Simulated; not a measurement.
# Ga on the Li site in LiF: how the atoms around it move

Ga on the Li site in LiF, a crystal with space group Fm3̄m: neutral, in a supercell of 54 atoms. The atoms were relaxed with PBEsol.

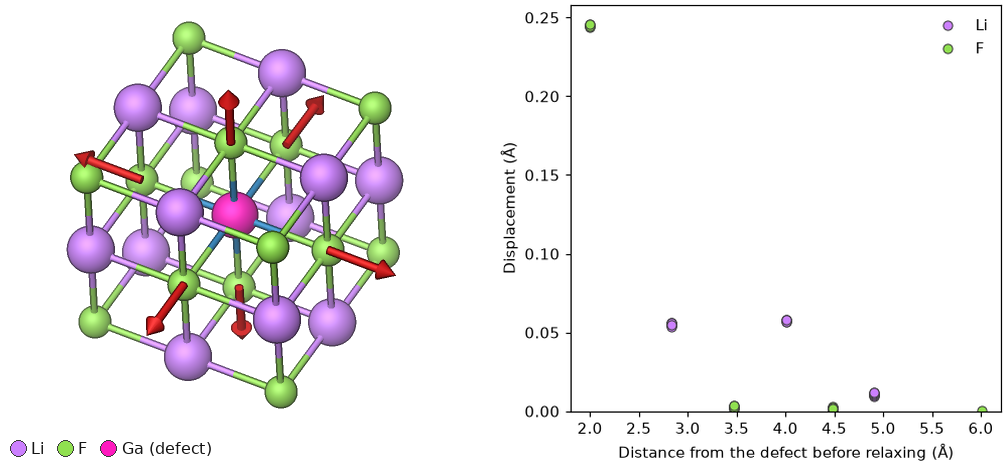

Left: the surroundings of the defect before relaxing, with arrows 6 times as long as the displacements. Right: how far each other atom moves.

The nearest neighbours of the Ga atom are six F. Their distance from it grows from 2.00 to 2.25 Å on average. The largest displacement of another atom is 0.25 Å; beyond 4.2 Å, half the shortest distance between a defect and its periodic image, no atom moves by more than 0.02 Å.

Cost of the run (relaxation of atoms, PBEsol, Li26GaF27, 54 atoms, k-mesh 1×1×1, cutoff 420 eV): 20 s of wall time on 4 threads of Arm Neoverse V1, shared host.
